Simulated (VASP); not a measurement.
Single-point calculation, with input and output: TiAl

System: TiAl (P4/mmm, 2 atoms in the cell).
Method: Kohn-Sham DFT of a periodic cell, PBE, VASP PAW PBE potentials, recommended, no spin polarisation (VASP 6.6.1).

The structure derives from an entry of the Crystallography Open Database. It belongs to a series of runs on one base structure; here: grid = ENCUT=460 k=17x17x12 ISMEAR=-5 SIGMA=0.2 PREC=Accurate EDIFF=1e-06 LREAL=False ADDGRID=False LASPH=True.

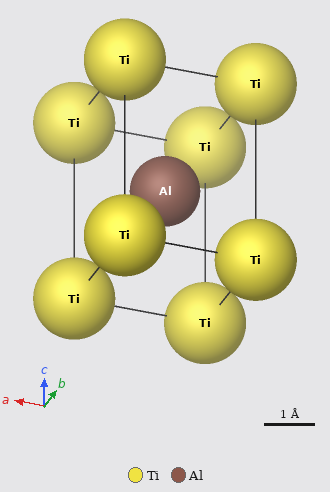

The structure (spheres-only view of the cell of the calculation, seen at an oblique angle).

**INCAR**
```
SYSTEM = TiAl
PREC = Accurate ; ENCUT = 460
EDIFF = 1E-6 ; ISMEAR = -5
SIGMA = 0.2 ; LREAL = .False.
LASPH = .True. ; NELM = 100
ALGO = Normal ; ISIF = 2
LWAVE = .False. ; LCHARG = .False.
GGA = PE ; NBANDS = 14
ADDGRID = .False.
```

**KPOINTS**
```
regular mesh
0
Gamma
  17 17 12
  0 0 0
```

**POSCAR**
```
TiAl
1.0
    2.8373000000      0.0000000000      0.0000000000
    0.0000000000      2.8373000000      0.0000000000
    0.0000000000      0.0000000000      4.0591000000
Ti Al
1 1
Direct
    0.0000000000      0.0000000000      0.0000000000
    0.5000000000      0.5000000000      0.5000000000
```

Command:
```bash
cat potpaw_PBE.64/Ti_sv/POTCAR potpaw_PBE.64/Al/POTCAR > POTCAR
mpirun -np 1 vasp_std > vasp.out
```

**OSZICAR**
```
N       E                     dE             d eps       ncg     rms          rms(c)
DAV:   1     0.935182009252E+02    0.93518E+02   -0.66175E+03  8838   0.998E+02
DAV:   2    -0.868493733250E+01   -0.10220E+03   -0.98278E+02  9192   0.284E+02
DAV:   3    -0.138661253612E+02   -0.51812E+01   -0.50739E+01 13214   0.631E+01
DAV:   4    -0.140066454959E+02   -0.14052E+00   -0.13988E+00 10076   0.929E+00
DAV:   5    -0.140117466278E+02   -0.51011E-02   -0.50739E-02 13018   0.166E+00    0.961E+00
DAV:   6    -0.125707615890E+02    0.14410E+01   -0.57437E+00 10236   0.304E+01    0.347E+00
DAV:   7    -0.124065356198E+02    0.16423E+00   -0.65546E-01  9614   0.975E+00    0.193E+00
DAV:   8    -0.123965120709E+02    0.10024E-01   -0.12916E-01 10826   0.418E+00    0.775E-01
DAV:   9    -0.123916202129E+02    0.48919E-02   -0.42904E-02  9662   0.300E+00    0.384E-01
DAV:  10    -0.123900723777E+02    0.15478E-02   -0.31426E-03 10260   0.727E-01    0.113E-01
DAV:  11    -0.123899231525E+02    0.14923E-03   -0.13066E-03 10908   0.418E-01    0.662E-02
DAV:  12    -0.123899075527E+02    0.15600E-04   -0.68754E-05  9792   0.101E-01    0.258E-02
DAV:  13    -0.123899044704E+02    0.30823E-05   -0.37251E-06 11102   0.180E-02    0.992E-03
DAV:  14    -0.123899039126E+02    0.55778E-06   -0.18355E-06  9114   0.174E-02
   1 F= -.12389904E+02 E0= -.12389904E+02  d E =0.000000E+00
```

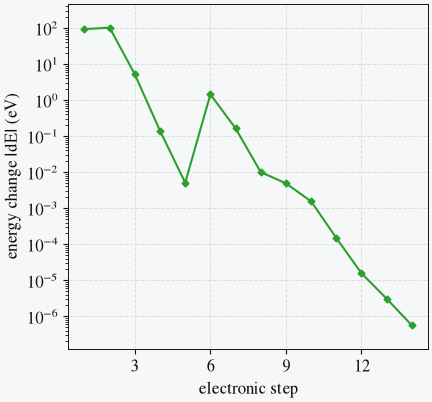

Convergence of the self-consistent field: energy change |dE| against the electronic step. It takes 14 electronic steps. The density is held fixed in the first few steps, and dE rises again when its update begins.

**Parts of OUTCAR**
```
SYSTEM = TiAl
   PREC = Accurate
   ENCUT = 460
   EDIFF = 1E-6
   ISMEAR = -5
   LREAL = .False.
   LASPH = .True.
   NELM = 100
   ISIF = 2
   GGA = PE

 Found    315 irreducible k-points:

 Following reciprocal coordinates:
            Coordinates               Weight
  0.000000  0.000000  0.000000      1.000000
  0.058824  0.000000  0.000000      4.000000
  0.117647  0.000000  0.000000      4.000000
  0.176471  0.000000  0.000000      4.000000
  0.235294  0.000000  0.000000      4.000000
  0.294118  0.000000  0.000000      4.000000
   k-points           NKPTS =    315   k-points in BZ     NKDIM =    315   number of bands    NBANDS=     14
   number of dos      NEDOS =    301   number of ions     NIONS =      2
   total plane-waves  NPLWV =  11200
   dimension x,y,z NGX =    20 NGY =   20 NGZ =   28
   dimension x,y,z NGXF=    40 NGYF=   40 NGZF=   56
   ions per type =               1   1
   NGX,Y,Z   is equivalent  to a cutoff of  11.72, 11.72, 11.47 a.u.
   NGXF,Y,Z  is equivalent  to a cutoff of  23.44, 23.44, 22.94 a.u.
 SYSTEM =  TiAl
   PREC   = accura    normal or accurate (medium, high low for compatibility)
   ISTART =      0    job   : 0-new  1-cont  2-samecut
   ICHARG =      2    charge: 1-file 2-atom 10-const
   ISPIN  =      1    spin polarized calculation?
   LNONCOLLINEAR =      F non collinear calculations
   LSORBIT =      F    spin-orbit coupling
   LASPH  =      T    aspherical Exc in radial PAW
   ENCUT  =  460.0 eV  33.81 Ry    5.81 a.u.   4.96  4.96  7.10*2*pi/ulx,y,z
   NELM   =    100;   NELMIN=  2; NELMDL= -5     # of ELM steps
   EDIFF  = 0.1E-05   stopping-criterion for ELM
   LREAL  =      F    real-space projection
   EDIFFG = 0.1E-04   stopping-criterion for IOM
   NSW    =      0    number of steps for IOM
   IBRION =     -1    ionic relax: 0-MD 1-quasi-New 2-CG
   NFREE  =      0    steps in history (QN), initial steepest desc. (CG)
   ISIF   =      2    stress and relaxation
   ISYM   =      2    0-nonsym 1-usesym 2-fastsym
   POTIM  = 0.5000    time-step for ionic-motion
   TEBEG  =    0.0;   TEEND  =   0.0 temperature during run
   PSTRESS=    0.0 pullay stress
   NELECT =      15.0000    total number of electrons
   NUPDOWN=      -1.0000    fix difference up-down
   EMIN   =  10.00;   EMAX   =-10.00  energy-range for DOS
   EFERMI =   0.00;   METHOD = LEGACY
   ISMEAR =    -5;   SIGMA  =   0.20  broadening in eV -4-tet -1-fermi 0-gaus
   EFERMI_NEDOS =   21; number of points for ismear=-14 and -15
   IALGO  =     38    algorithm
   IMIX   =      4    mixing-type and parameters
     AMIX     =   0.40;   BMIX     =  1.00
     AMIX_MAG =   1.60;   BMIX_MAG =  1.00
  volume/ion in A,a.u.               =      16.34       110.26
  Fermi-wavevector in a.u.,A,eV,Ry     =   1.262870  2.386477 21.699109  1.594840
  Thomas-Fermi vector in A             =   2.396256
   LORBIT       =      0    0 simple, 1 ext, 2 COOP (PROOUT), +10 PAW based schemes
   GGA     = PE    functional components
   LHFCALC =     F    Hartree Fock is set to
   AEXX    =    0.0000 exact exchange contribution
   IVDW    =     0    specifies the selected vdW correction
   LEPSILON=     F    determine dielectric tensor
   LRPA    =     F    only Hartree local field effects (RPA)
 non-spin polarized calculation
 Fermi weights with tetrahedron method with Bloechl corrections
  energy-cutoff  :      460.00
  volume of cell :       32.68
 maximum number of plane-waves:       747
 NGX is ok and might be reduce to    20
   NGX =  9   NGY =  9   NGZ = 15

 number of electron      14.9999994 magnetization

 Free energy of the ion-electron system (eV)
  ---------------------------------------------------
  ext. energy  EPLUGINS =         0.00000000
  ---------------------------------------------------
  free energy    TOTEN  =       -12.38990391 eV

  energy without entropy =      -12.38990391  energy(sigma->0) =      -12.38990391

 E-fermi :   8.2554     XC(G=0): -11.0061     alpha+bet :-16.1084

 val. band max:        8.2894599702   @ k =   0.4706   0.3529   0.0833
 cond. band min:       8.1779224220   @ k =   0.4706   0.4118   0.0000
 fundamental gap:     -0.1115375482
 Fermi energy:         8.2554360834

 k-point     1 :       0.0000    0.0000    0.0000
  band No.  band energies     occupation
      1     -48.3981      2.00000
      2     -24.7949      2.00000
      3     -24.3619      2.00000
      4     -24.3619      2.00000
      5      -0.7489      2.00000
      6       6.4203      2.00000
      7       7.4194      2.00000
      8       7.9547      2.00000
      9      10.3683      0.00000
     10      10.3683      0.00000
     11      11.4944      0.00000
     12      14.4370      0.00000
     13      16.4845      0.00000
     14      16.4845      0.00000

 k-point     2 :       0.0588    0.0000    0.0000
  band No.  band energies     occupation
      1     -48.3963      2.00000
      2     -24.7930      2.00000
      3     -24.3777      2.00000
      4     -24.3606      2.00000
      5      -0.6814      2.00000
      6       6.4752      2.00000
      7       7.4445      2.00000
      8       7.8904      2.00000
      9      10.3796      0.00000
     10      10.4489      0.00000
     11      11.4271      0.00000
     12      14.4301      0.00000
     13      15.4663      0.00000
     14      16.5736      0.00000

 k-point     3 :       0.1176    0.0000    0.0000
  band No.  band energies     occupation
      1     -48.3911      2.00000
      2     -24.7878      2.00000
      3     -24.4226      2.00000
      4     -24.3568      2.00000
      5      -0.4800      2.00000
      6       6.6300      2.00000
      7       7.5049      2.00000
      8       7.7199      2.00000
      9      10.4120      0.00000
     10      10.6730      0.00000
     11      11.2434      0.00000
     12      14.0521      0.00000
     13      14.4886      0.00000
     14      16.8280      0.00000

 k-point     4 :       0.1765    0.0000    0.0000
  band No.  band energies     occupation
      1     -48.3832      2.00000
      2     -24.7798      2.00000
      3     -24.4901      2.00000
      4     -24.3509      2.00000
      5      -0.1482      2.00000
      6       6.8548      2.00000
      7       7.4894      2.00000
      8       7.5445      2.00000
      9      10.4617      0.00000
     10      10.9868      0.00000
     11      11.0068      0.00000
     12      12.8677      0.00000
     13      14.4407      0.00000
     14      17.2195      0.00000

 k-point     5 :       0.2353    0.0000    0.0000
  band No.  band energies     occupation
      1     -48.3736      2.00000
      2     -24.7701      2.00000
      3     -24.5708      2.00000
      4     -24.3439      2.00000
      5       0.3086      2.00000
      6       7.0798      2.00000
      7       7.2415      2.00000
      8       7.4607      2.00000
      9      10.5225      0.00000
     10      10.7045      0.00000
     11      11.4241      0.00000
     12      11.9908      0.00000
     13      14.3920      0.00000
     14      17.7219      0.00000

 k-point     6 :       0.2941    0.0000    0.0000
  band No.  band energies     occupation
      1     -48.3636      2.00000
      2     -24.7601      2.00000
      3     -24.6536      2.00000
      4     -24.3366      2.00000
      5       0.8840      2.00000
      6       6.8656      2.00000
      7       7.0084      2.00000
      8       7.4906      2.00000
      9      10.4363      0.00000
     10      10.5865      0.00000
     11      11.6224      0.00000
     12      11.9067      0.00000
     13      14.2947      0.00000
     14      18.3192      0.00000

 [... further k-points ...]

------------------------ aborting loop because EDIFF is reached ----------------------------------------

  FORCE on cell =-STRESS in cart. coord.  units (eV):
  Direction    XX          YY          ZZ          XY          YZ          ZX
  --------------------------------------------------------------------------------------
  -------------------------------------------------------------------------------------
  Total       -0.2247396     -0.2247396     -0.0790548      0.0000000     -0.0000000      0.0000000
  in kB      -11.0191962    -11.0191962     -3.8761322      0.0000000     -0.0000000      0.0000000
  external PRESSURE =      -8.6381749 kB  Pullay stress =       0.0000000 kB

 VOLUME and BASIS-vectors are now :
 -----------------------------------------------------------------------------
  energy-cutoff  :      460.00
  volume of cell :       32.68
      direct lattice vectors                 reciprocal lattice vectors
     2.837300000  0.000000000  0.000000000     0.352447750  0.000000000  0.000000000
     0.000000000  2.837300000  0.000000000     0.000000000  0.352447750  0.000000000
     0.000000000  0.000000000  4.059100000     0.000000000  0.000000000  0.246360031

 POSITION                                       TOTAL-FORCE (eV/Angst)
 -----------------------------------------------------------------------------------
      0.00000      0.00000      0.00000         0.000000      0.000000      0.000000
      1.41865      1.41865      2.02955         0.000000      0.000000      0.000000
 -----------------------------------------------------------------------------------
    total drift:                               -0.000000      0.000000     -0.000000

  FREE ENERGIE OF THE ION-ELECTRON SYSTEM (eV)
  ---------------------------------------------------
  free  energy   TOTEN  =       -12.3899039126 eV

  energy  without entropy=      -12.3899039126  energy(sigma->0) =      -12.38990391
```

**CONTCAR**
```
TiAl
   1.00000000000000
     2.8372999999999999    0.0000000000000000    0.0000000000000000
     0.0000000000000000    2.8372999999999999    0.0000000000000000
     0.0000000000000000    0.0000000000000000    4.0590999999999999
  Ti              Al
     1     1
Direct
     0.0000000000000000    0.0000000000000000    0.0000000000000000
     0.5000000000000000    0.5000000000000000    0.5000000000000000

  0.00000000E+00  0.00000000E+00  0.00000000E+00
  0.00000000E+00  0.00000000E+00  0.00000000E+00
```

**Key numbers**

| quantity | value |
| --- | --- |
| outcome | converged |
| space group (tolerance 0.01 Å) | P4/mmm (123) |
| electrons treated | 15 |
| free energy | −12.3899 eV |
| Fermi energy | 8.255 eV |
| gap on the k-point mesh | none (metallic) |
| pressure | −0.86 GPa |
| largest force (length of the vector) | under 0.001 eV/Å |
| hardware | 1 thread of Intel Xeon (Sapphire Rapids), 192 GiB of memory available, shared host |
| wall time | 60 s |
| peak memory | 0.24 GiB |

Settings chosen away from the usual ones: grid = ENCUT=460 k=17x17x12 ISMEAR=-5 SIGMA=0.2 PREC=Accurate EDIFF=1e-06 LREAL=False ADDGRID=False LASPH=True. The settings depart from the standard set-up of this series, which can bear on the numbers.
